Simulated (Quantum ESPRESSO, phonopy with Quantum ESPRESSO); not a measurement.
# SiC (Moissanite 3C): linear response and finite displacements

Aim: phonons of SiC (Moissanite 3C) by perturbation theory and by displaced supercells.

Main program and level: Quantum ESPRESSO 7.5; DFT LDA, scalar-relativistic, plane waves, PseudoDojo norm-conserving pseudopotentials.

**What experiment says.**

“On melting of silicon carbide under pressure” (2012, arxiv:1210.3244) quotes from earlier work for SiC, 3C polytype (zincblende) (single crystals from silicon oxide and carbon black reaction at 2800 K, annealed in air): lattice constant a (a of cubic 3C-SiC starting crystals) 4.357 Å [Starting-material characterisation; no method, uncertainty or temperature given].

“Infrared properties of SiC particles” (1999, arxiv:astro-ph/9903031) quotes from earlier work for SiC, 3C (beta, cubic zinc blende) (literature average; scatter up to 0.2): ε∞ (high-frequency dielectric constant) 6.49 [average of published experimental values; polytype label garbled in the row, 3C inferred …].

“Non-Destructive Mechanical Characterization of Sic Fibers by Raman Spectroscopy” (2007, arxiv:cond-mat/0701342) reports for SiC, beta-SiC (3C, zinc blende), by micro-Raman backscattering, 514.5 nm (near-stoichiometric polycrystalline SiC fibers (Hi-S, SA, Sylramic; C/Si below 1.1), cross sections, 300 K): Raman mode (TO at Gamma (degenerate TO1/TO2), approximate peak position) about 796 cm⁻¹ [polymer-derived SiC fibers with excess carbon and stacking disorder; satellite line near …].

“Optical properties of silicon carbide for astrophysical applications I. New laboratory infrared reflectance spectra and optical constants” (2008, arxiv:0803.1210) reports for SiC, 3C (zinc blende), by FTIR reflectance, classical dispersion analysis (high-purity CVD 3C-SiC wafer, 292 K): infrared mode (TO at Gamma) about 797.5 cm⁻¹ [TO position from reflectance band and dispersion fit; imperfect surface polish].

Most raw output is cut from this account.

## (1) Set-up

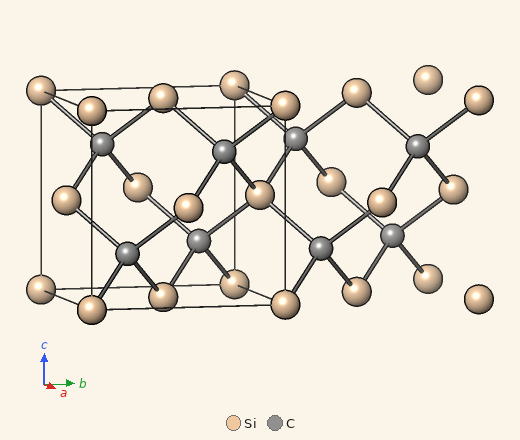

Start, viewed slightly off an axis; silicon light orange, carbon grey. 1×2×1 cells are drawn. This picture shows the conventional cell, with its axes. Bonds to atoms that aren't drawn are left out. Some periodic images of atoms are drawn too.

As a file:

```cif
data_structure
_symmetry_space_group_name_H-M 'P 1'
_symmetry_Int_Tables_number 1
_cell_length_a 3.0816
_cell_length_b 3.0816
_cell_length_c 3.0816
_cell_angle_alpha 60.000
_cell_angle_beta 60.000
_cell_angle_gamma 60.000
_cell_volume 20.69
loop_
_atom_site_label
_atom_site_type_symbol
_atom_site_fract_x
_atom_site_fract_y
_atom_site_fract_z
_atom_site_occupancy
Si1 Si 0.00000 0.00000 0.00000 1
C2 C 0.25000 0.25000 0.25000 1
```

## (2) A probe with smearing

Before anything dear is run, a loose run with smearing shows whether this is a metal and how far the cell is from rest.

Input file probe.in:

```
&control
   calculation = 'scf'
   prefix = 'x'
   outdir = './tmp'
   pseudo_dir = './pseudo'
   tprnfor = .true.
   tstress = .true.
   verbosity = 'high'
/
&system
   ibrav = 0
   nat = 2
   ntyp = 2
   ecutwfc = 82.0
   occupations = 'smearing'
   smearing = 'gaussian'
   degauss = 0.01
/
&electrons
   conv_thr = 1.0d-07
   mixing_beta = 0.7
   electron_maxstep = 100
/
ATOMIC_SPECIES
 Si     28.0850  Si.upf
 C      12.0110  C.upf
CELL_PARAMETERS angstrom
    -2.179000000    0.000000000    2.179000000
     0.000000000    2.179000000    2.179000000
    -2.179000000    2.179000000    0.000000000
ATOMIC_POSITIONS crystal
 Si     0.000000000   0.000000000   0.000000000
 C      0.250000000   0.250000000   0.250000000
K_POINTS automatic
 8 8 8 0 0 0
```

Launch:

```bash
OMP_NUM_THREADS=1 mpirun -n 4 pw.x -nk 4 -in probe.in > probe.out
```

Elapsed: 2.7 s, on 4 MPI ranks of Arm Neoverse V1, shared host.

This step gave:

```yaml
volume_per_atom: 10.35 Å³
pressure: -4.953 GPa
gap_on_the_k_mesh: 1.328 eV
```

A gap of 1.3 eV opens on this mesh, so the crystal is taken as an insulator; the start stands at -5.0 GPa.

## (3) Relaxation

The relaxation runs at a cutoff a fifth above that of the response, since stress converges more slowly with the basis than frequencies do. Forces and stress are brought to rest with tight thresholds.

Input file relax.in:

```
&control
   calculation = 'vc-relax'
   prefix = 'x'
   outdir = './tmp'
   pseudo_dir = './pseudo'
   tprnfor = .true.
   tstress = .true.
   forc_conv_thr = 2.0d-05
   etot_conv_thr = 1.0d-07
   nstep = 40
/
&system
   ibrav = 0
   nat = 2
   ntyp = 2
   ecutwfc = 98
   occupations = 'fixed'
   nbnd = 6
/
&electrons
   conv_thr = 1.0d-11
   mixing_beta = 0.7
   electron_maxstep = 100
/
&ions
/
&cell
   press_conv_thr = 0.2
/
ATOMIC_SPECIES
 Si     28.0850  Si.upf
 C      12.0110  C.upf
CELL_PARAMETERS angstrom
    -2.179000000    0.000000000    2.179000000
     0.000000000    2.179000000    2.179000000
    -2.179000000    2.179000000    0.000000000
ATOMIC_POSITIONS crystal
 Si     0.000000000   0.000000000   0.000000000
 C      0.250000000   0.250000000   0.250000000
K_POINTS automatic
 10 10 10 0 0 0
```

Launch:

```bash
OMP_NUM_THREADS=1 mpirun -n 4 pw.x -nk 4 -in relax.in > relax.out
```

Elapsed: 22 s, on 4 MPI ranks; 86 s of CPU time.

The steps of the relaxation:

```
step  energy less that of the first step (eV)  largest force (eV/Å)  pressure (GPa)  volume (Å³)
   1                                   0.0000                0.0000           -4.89        20.69
   2                                  -0.0070                0.0000            0.61        20.18
   3                                  -0.0071                0.0000           -0.02        20.24
   4                                  -0.0071                0.0000            0.00        20.23
   5                                  -0.0071                0.0000            0.00        20.23
```

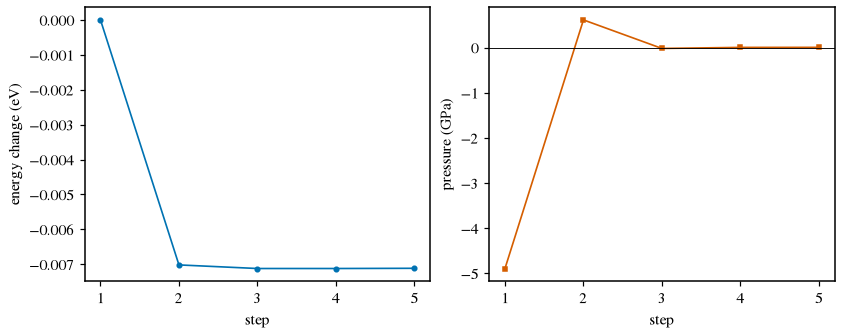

Energy and pressure along the relaxation.

```
conventional cell, symmetrised  before  after  change
                         a (Å)   4.358  4.326  -0.7 %
                         b (Å)   4.358  4.326  -0.7 %
                         c (Å)   4.358  4.326  -0.7 %
              volume (Å³/atom)   10.35  10.12  -2.2 %
```

The relaxed structure:

```
Si C
1.0
    -2.16279    0.00000    2.16279
     0.00000    2.16279    2.16279
    -2.16279    2.16279    0.00000
Si C
1 1
Direct
  0.00000 0.00000 0.00000
  0.25000 0.25000 0.25000
```

The last row of the table of steps is pw.x's closing run on a basis chosen anew for the final cell, so its energy can jump.

Read from the output:

| Property | Result |
| --- | --- |
| volume per atom | 10.12 Å³ |
| pressure | 0.004 GPa |
| gap on the k-mesh | 1.311 eV |

The volume changes by -2.2 % from the cell with which this run began.

## (4) Self-consistent run for the response

Perturbation theory inherits every error of the wavefunctions, so the threshold is set near the limit of the arithmetic. With a gap, occupations are fixed, which also allows the response to an electric field.

Input file scf.in:

```
&control
   calculation = 'scf'
   prefix = 'x'
   outdir = './tmp'
   pseudo_dir = './pseudo'
   tprnfor = .true.
   tstress = .true.
/
&system
   ibrav = 0
   nat = 2
   ntyp = 2
   ecutwfc = 82.0
   occupations = 'fixed'
   nbnd = 6
/
&electrons
   conv_thr = 1.0d-12
   mixing_beta = 0.7
   electron_maxstep = 100
/
ATOMIC_SPECIES
 Si     28.0850  Si.upf
 C      12.0110  C.upf
CELL_PARAMETERS angstrom
    -2.162793328    0.000000000    2.162793328
     0.000000000    2.162793328    2.162793328
    -2.162793328    2.162793328    0.000000000
ATOMIC_POSITIONS crystal
 Si     0.000000000   0.000000000   0.000000000
 C      0.250000000   0.250000000   0.250000000
K_POINTS automatic
 10 10 10 0 0 0
```

Launch:

```bash
OMP_NUM_THREADS=1 mpirun -n 4 pw.x -nk 4 -in scf.in > scf.out
```

It took 5.5 s on 4 MPI ranks; 22 s of CPU time.

Read from the output:

| Quantity | Value |
| --- | --- |
| pressure | -0.06900 GPa |
| gap on the k-mesh | 1.310 eV |

The cell stands at -0.069 GPa, close enough for phonons.

## (5) Linear response on the mesh

Linear response treats each wavevector in the unit cell, with no supercell; the 2×2×2 mesh fixes the range of the force constants to be had.

Input file ph.in:

```
phonons
&inputph
   prefix = 'x'
   outdir = './tmp'
   fildyn = 'x.dyn'
   tr2_ph = 1.0d-18
   epsil = .true.
   ldisp = .true.
   nq1 = 2
   nq2 = 2
   nq3 = 2
/
```

Launch:

```bash
OMP_NUM_THREADS=1 mpirun -n 4 ph.x -nk 4 -in ph.in > ph.out
```

It took 2.8 min on 4 MPI ranks; 11 min of CPU time.

Read from the output:

| Property | Result |
| --- | --- |
| miss of the charge sum rule | 0.007370 e |
| largest acoustic frequency at the zone centre before the sum rule | 1.01 cm⁻¹ |
| highest optical zone-centre mode (no LO-TO term) | 798.1 cm⁻¹ |
| lowest optical zone-centre mode | 798.1 cm⁻¹ |
| mean high-frequency dielectric constant | 6.908 |
| largest Born charge in size (third of the trace) | 2.728 e |
| lowest mode on the q mesh (acoustic ones at the zone centre apart) | 260.5 cm⁻¹ |

Frequencies (cm⁻¹) at each irreducible wavevector; negative means imaginary. Frequencies by wavevector:

```
q (fractions)  star  mode 1  mode 2  mode 3  mode 4  mode 5  mode 6
        0 0 0     1    1.01    1.01    1.01   798.1   798.1   798.1
     0 0 -0.5     4   260.5   260.5   615.6   772.8   772.8   841.8
  0 -0.5 -0.5     3   366.3   366.3   634.7   768.7   768.7   830.5
```

Born charge (rows field, columns displacement), before the sum rule (e), principal values of the symmetric part by kind of site:

```
atom  atoms with these values    low  middle   high   mean
 Si1                        1   2.72    2.72   2.72   2.72
  C2                        1  -2.73   -2.73  -2.73  -2.73
```

In full for C2:

```
-2.73  0.00  0.00
 0.00 -2.73  0.00
 0.00  0.00 -2.73
```

High-frequency dielectric tensor:

```
6.91 0.00 0.00
0.00 6.91 0.00
0.00 0.00 6.91
```

The acoustic modes at Γ come out as far as 1.0 cm⁻¹ from zero, where they should vanish, a small numerical error; the Born charges miss their sum rule by 0.0074 e, which is good.

## (6) Fourier transform to real space

The dynamical matrices of the mesh are Fourier-transformed to force constants in real space, after the long-range dipole part is taken out.

Input file q2r.in:

```
&input
   fildyn = 'x.dyn'
   zasr = 'simple'
   flfrc = 'x.fc'
/
```

Launch:

```bash
q2r.x < q2r.in > q2r.out
```

The job ended after 0.45 s (1 thread).

## (7) Dispersion

From the force constants any wavevector is cheap; points of the mesh come back as solved, but for the sum rule and, in polar crystals, the LO-TO term at Γ; the rest is interpolation.

Input file matdyn.in:

```
&input
   asr = 'simple'
   flfrc = 'x.fc'
   flfrq = 'x.freq'
   flvec = 'x.modes'
   q_in_band_form = .true.
   q_in_cryst_coord = .true.
/
8
  0.0000000   0.0000000   0.0000000  12  ! GAMMA
  0.0000000   0.5000000   0.5000000  12  ! X
 -0.0000000   0.6250000   0.3750000   1  ! U
 -0.3750000   0.3750000  -0.0000000  12  ! K
  0.0000000   0.0000000   0.0000000  12  ! GAMMA
 -0.0000000   0.5000000  -0.0000000  12  ! L
 -0.2500000   0.5000000   0.2500000  12  ! W
  0.0000000   0.5000000   0.5000000   1  ! X
```

Launch:

```bash
matdyn.x -in matdyn.in > matdyn.out
```

Run time: 0.46 s. Hardware: 1 thread.

Read from the output:

| Quantity | Value |
| --- | --- |
| lowest frequency on the path | 0 cm⁻¹ |

Matdyn.x, sum rule simple. Phonon branches along the path, in cm⁻¹:

```
    point  branch 1  branch 2  branch 3  branch 4  branch 5  branch 6
        Γ         0         0         0       798       798       973
        X       366       366       635       769       769       830
        U       341       466       575       768       776       816
jump to K       341       466       575       768       776       816
        Γ         0         0         0       798       798       973
        L       260       260       616       773       773       842
        W       393       468       551       770       779       807
        X       366       366       635       769       769       830
```

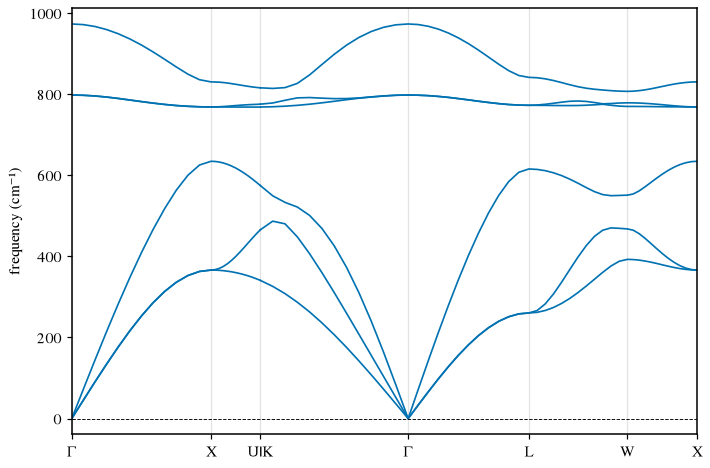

Phonon branches along the path.

All branches are real along the path.

## (8) Sums over the zone

Sums over the zone need many more wavevectors than were solved, so the interpolation is sampled on a dense mesh.

Input file matdyn.in:

```
&input
   asr = 'simple'
   flfrc = 'x.fc'
   dos = .true.
   fldos = 'x.dos'
   nk1 = 18
   nk2 = 18
   nk3 = 18
   deltaE = 1.0
/
```

Launch:

```bash
matdyn.x -in matdyn.in > matdyn.out
```

The job ended after 13 s (1 thread).

This step gave:

| Quantity | Value |
| --- | --- |
| share of modes beyond 3i cm⁻¹ on the dense interpolated mesh | 0 |

The phonon density of states has structure finer than the step of the table below, so its rows give means over 50 cm⁻¹, whole bins alone (the curve runs from 0 to 972 cm⁻¹). Peaks (cm⁻¹: height): total 774.0: 0.114, 816.0: 0.0220; C 774.0: 0.0906, 816.0: 0.0197; Si 360.0: 0.00891, 558.0: 0.0118, 774.0: 0.0231, 786.0: 0.0207.

Tetrahedra. The phonon density of states by wavenumber; means over each step; values in 1/cm⁻¹/cell:

```
wavenumber (cm⁻¹)    total        C       Si
               50   1.2e-4   3.4e-5   8.1e-5
              100   5.7e-4   1.7e-4   4.0e-4
              150  0.00145   4.1e-4  0.00103
              200  0.00297   8.1e-4  0.00216
              250  0.00666  0.00170  0.00496
              300  0.00990  0.00230  0.00761
              350   0.0104  0.00207  0.00834
              400  0.00613  0.00118  0.00495
              450  0.00588  0.00109  0.00480
              500  0.00299   5.5e-4  0.00243
              550  0.00889   7.4e-4  0.00815
              600  0.00399   1.9e-4  0.00380
              650   5.5e-5   1.0e-6   5.4e-5
              700        0        0        0
              750   0.0115  0.00923  0.00223
              800   0.0341   0.0273  0.00685
              850  0.00894  0.00807   8.7e-4
              900  0.00388  0.00306   8.2e-4
```

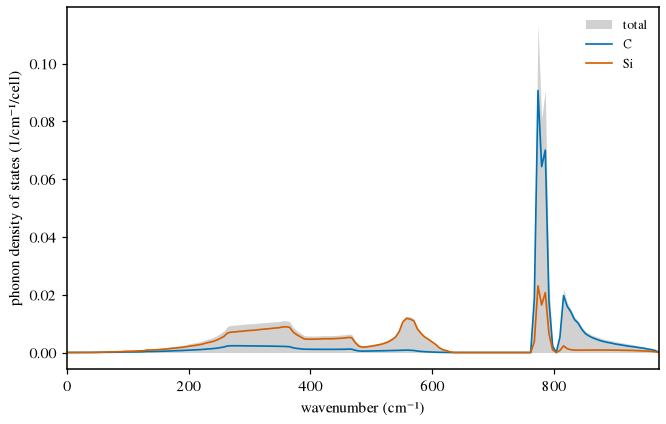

Phonon density of states, plotted against wavenumber.

## (9) Modes with the sum rule

A rigid shift of the crystal must cost nothing, but grids and finite bases break this; the acoustic sum rule is imposed before the matrix is diagonalised again. With Born charges the intensities follow, and the static dielectric tensor.

Input file dynmat.in:

```
&input
   fildyn = 'x.dyn1'
   asr = 'simple'
   fileig = 'dynmat.eig'
   lperm = .true.
/
```

Launch:

```bash
dynmat.x -in dynmat.in > dynmat.out
```

It took 0.45 s on 1 thread.

Numbers from this step:

```
mean static dielectric constant : 10.27
```

Unit eigenvectors of the mass-weighted matrix after the sum rule; no LO-TO term. Modes at Γ, with each element's share of the kinetic energy:

```
mode  frequency (cm⁻¹)  symmetry  Si %  C %
   1               0.0  acoustic    70   30
   2               0.0  acoustic    70   30
   3               0.0  acoustic    70   30
   4             798.1        T2    30   70
   5             798.1        T2    30   70
   6             798.1        T2    30   70
```

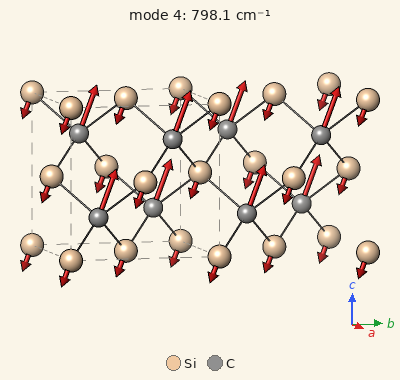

Displacement patterns of mode 4 at Γ; arrows are exaggerated. Bonds to atoms that aren't drawn are left out. 1×2×1 conventional cells are drawn. Some periodic images of atoms are drawn too.

Degenerate modes summed, no LO-TO term. Infrared lines, with heights relative to the strongest:

```
position (cm⁻¹)  lines merged  label  IR intensity, relative
            798             3     T2                     100
```

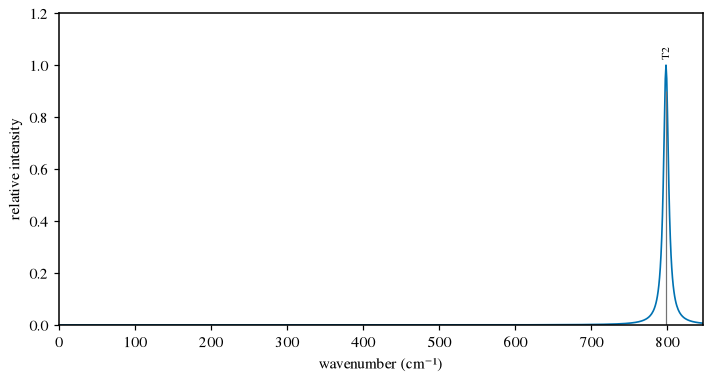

The infrared spectrum, broadened with Lorentzians of width 8 cm⁻¹; bars mark the lines.

Static dielectric tensor (ions relaxed, fixed cell):

```
10.27  0.00  0.00
 0.00 10.27  0.00
 0.00  0.00 10.27
```

The rule moves no optical mode by more than 0.1 cm⁻¹.

## (10) Sum rules set otherwise (asr no)

Without the rule the raw error of the acoustic modes shows.

Input file dynmat.in:

```
&input
   fildyn = 'x.dyn1'
   asr = 'no'
   fileig = 'dynmat.eig'
   lperm = .true.
/
```

Launch:

```bash
dynmat.x -in dynmat.in > dynmat.out
```

Wall time 0.45 s (1 thread).

Numbers from this step:

* mean static dielectric constant: 10.28

Zone-centre frequencies as printed; negative means imaginary. Modes:

```
mode  frequency (cm⁻¹)
   1              1.01
   2              1.01
   3              1.01
   4             798.1
   5             798.1
   6             798.1
```

Against the first rule no mode moves by more than 1.1 cm⁻¹.

## (11) Sum rules set otherwise: a sum rule for molecules or wires on a crystal

This rule also removes rotations, which suits molecules and not a crystal; it is tried to see the harm.

Input file dynmat.in:

```
&input
   fildyn = 'x.dyn1'
   asr = 'zero-dim'
   fileig = 'dynmat.eig'
   lperm = .true.
/
```

Launch:

```bash
dynmat.x -in dynmat.in > dynmat.out
```

Wall time 0.45 s (1 thread).

The run ended normally, but on settings that are not sound.

The fault: a sum rule for molecules or wires on a crystal; 2 optical modes are projected out to zero frequency, as if they were rotations, and the static dielectric tensor is spoilt.

For a crystal the rule has to be 'simple' or 'crystal'.

Zone-centre frequencies as printed; negative means imaginary. Modes:

```
mode  frequency (cm⁻¹)
   1                 0
   2                 0
   3                 0
   4                 0
   5                 0
   6             798.1
```

## (12) The LO-TO splitting (1 0 0)

A longitudinal polar mode sets up a macroscopic field that stiffens it; the term hangs on the direction from which q goes to zero.

Input file dynmat.in:

```
&input
   fildyn = 'x.dyn1'
   asr = 'simple'
   fileig = 'dynmat.eig'
   q(1) = 1.0
   q(2) = 0.0
   q(3) = 0.0
/
```

Launch:

```bash
dynmat.x -in dynmat.in > dynmat.out
```

Wall time 0.45 s (1 thread).

This step gave:

| Property | Result |
| --- | --- |
| highest mode moved by the LO-TO term | 973.4 cm⁻¹ |

Zone-centre frequencies as printed; negative means imaginary. Modes:

```
mode  frequency (cm⁻¹)
   1                 0
   2                 0
   3                 0
   4             798.1
   5             798.1
   6             973.4
```

The field moves one mode, from 798 to 973 cm⁻¹; the others stay.

## (13) The dispersion under another sum rule (asr crystal)

The sum rule corrects the force constants themselves, so it can shift branches at any wavevector, low ones most.

Input file matdyn.in:

```
&input
   asr = 'crystal'
   flfrc = 'x.fc'
   flfrq = 'x.freq'
   flvec = 'x.modes'
   q_in_band_form = .true.
   q_in_cryst_coord = .true.
/
8
  0.0000000   0.0000000   0.0000000   8  ! GAMMA
  0.0000000   0.5000000   0.5000000   8  ! X
 -0.0000000   0.6250000   0.3750000   1  ! U
 -0.3750000   0.3750000  -0.0000000   8  ! K
  0.0000000   0.0000000   0.0000000   8  ! GAMMA
 -0.0000000   0.5000000  -0.0000000   8  ! L
 -0.2500000   0.5000000   0.2500000   8  ! W
  0.0000000   0.5000000   0.5000000   1  ! X
```

Launch:

```bash
matdyn.x -in matdyn.in > matdyn.out
```

Elapsed: 0.46 s, on 1 thread.

At the labelled points the branches move by no more than 0.1 cm⁻¹.

## (14) A changed mass

Force constants don't depend on the masses, so an isotope effect costs no new response.

Input file matdyn.in:

```
&input
   asr = 'simple'
   flfrc = 'x.fc'
   flfrq = 'x.freq'
   flvec = 'x.modes'
   q_in_band_form = .true.
   q_in_cryst_coord = .true.
   amass(1) = 28.085
   amass(2) = 24.022
/
8
  0.0000000   0.0000000   0.0000000   8  ! GAMMA
  0.0000000   0.5000000   0.5000000   8  ! X
 -0.0000000   0.6250000   0.3750000   1  ! U
 -0.3750000   0.3750000  -0.0000000   8  ! K
  0.0000000   0.0000000   0.0000000   8  ! GAMMA
 -0.0000000   0.5000000  -0.0000000   8  ! L
 -0.2500000   0.5000000   0.2500000   8  ! W
  0.0000000   0.5000000   0.5000000   1  ! X
```

Launch:

```bash
matdyn.x -in matdyn.in > matdyn.out
```

The job ended after 0.46 s (1 thread).

Matdyn.x, sum rule simple. The phonon branches at the labelled points (cm⁻¹):

```
    point  branch 1  branch 2  branch 3  branch 4  branch 5  branch 6
        Γ         0         0         0       643       643       785
        X       334       334       587       596       596       635
        U       308       427       541       573       602       639
jump to K       308       427       541       573       602       639
        Γ         0         0         0       643       643       785
        L       231       231       595       616       617       617
        W       366       409       544       551       613       631
        X       334       334       587       596       596       635
```

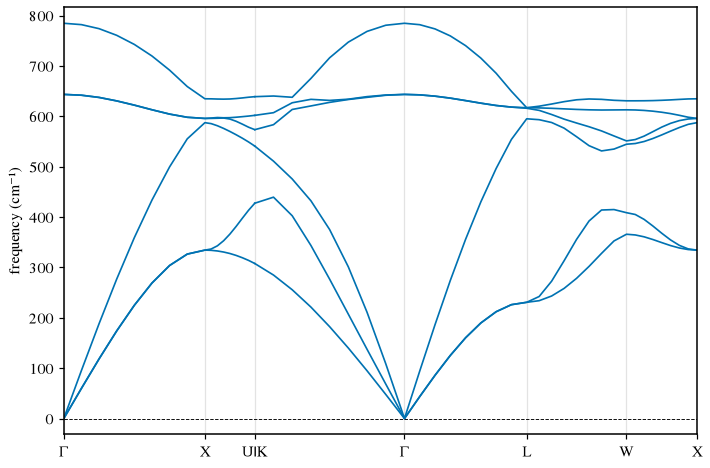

Phonon branches along the path.

The top of the path falls from 973 to 785 cm⁻¹, a ratio of 0.81; a mode of that atom alone would give 0.71.

(Continued in part 2 of 2.)

[Host names and launcher messages were left out of these logs when they were recorded.]

[Logs are printed without paths, hosts, clocks, repeated set-up lines and the standing remarks that a program may print on its own settings, such as how far it seeks lower states.]

[Hosts, paths, dates, database ids (printed as entryN), source tags and the programs' standing remarks are cut or masked in the printed files.]
